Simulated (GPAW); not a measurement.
# Electron bands of RbCl

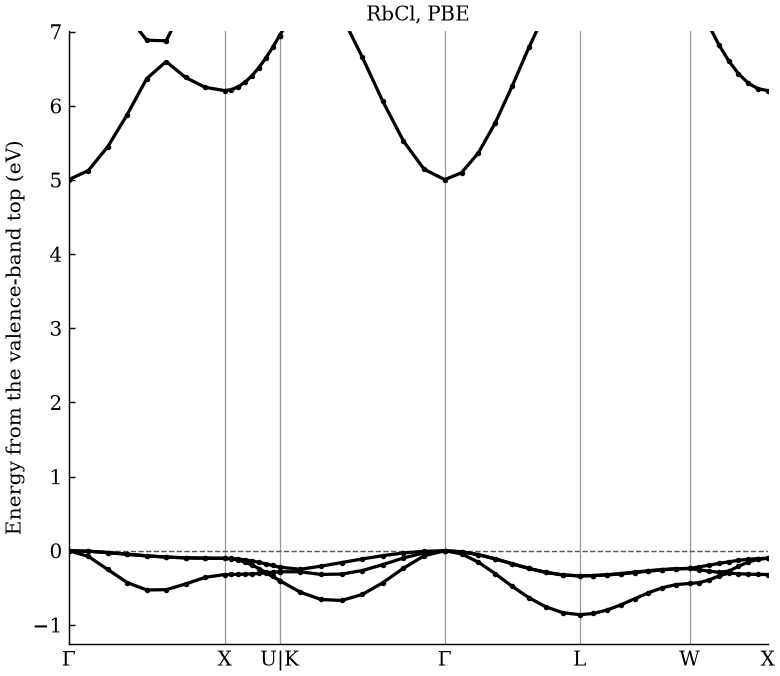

RbCl, cubic, space group Fm3̄m (No. 225), with a = 6.579 Å. These bands were computed with PBE in GPAW (a plane-wave cutoff of 450 eV). Dots are the computed points. Zero is the top of the valence band.

Both band edges lie at Γ on this path. The smallest gap on the path, 5.01 eV, is a vertical one to within 0.01 eV. The top valence bands (3 of them) reach down to −0.9 eV. PBE as a rule gives too small a gap, so the measured one is probably larger.

```
point  highest filled (eV)  lowest empty (eV)  difference (eV)
    Γ                 0.00               5.01             5.01
    X                −0.10               6.21             6.31
    U                −0.22               6.95             7.17
    K                −0.22               6.95             7.17
    L                −0.34               7.75             8.09
    W                −0.24               7.67             7.91
```

Some of these levels lie outside the frame of the plot.

Measured cost of this study's runs, whether or not they are used above (GPAW, PBE, RbCl, 2 atoms, cutoff 450 eV), all on 4 MPI ranks of Arm Neoverse V2, shared host:

| run | k-mesh | wall time |
| --- | --- | --- |
| SCF | 6×6×6 | 4.7 s |
| bands | – | 7.3 s |

Each time is that of one step. Some steps read the files of earlier runs, which need not all be listed here.
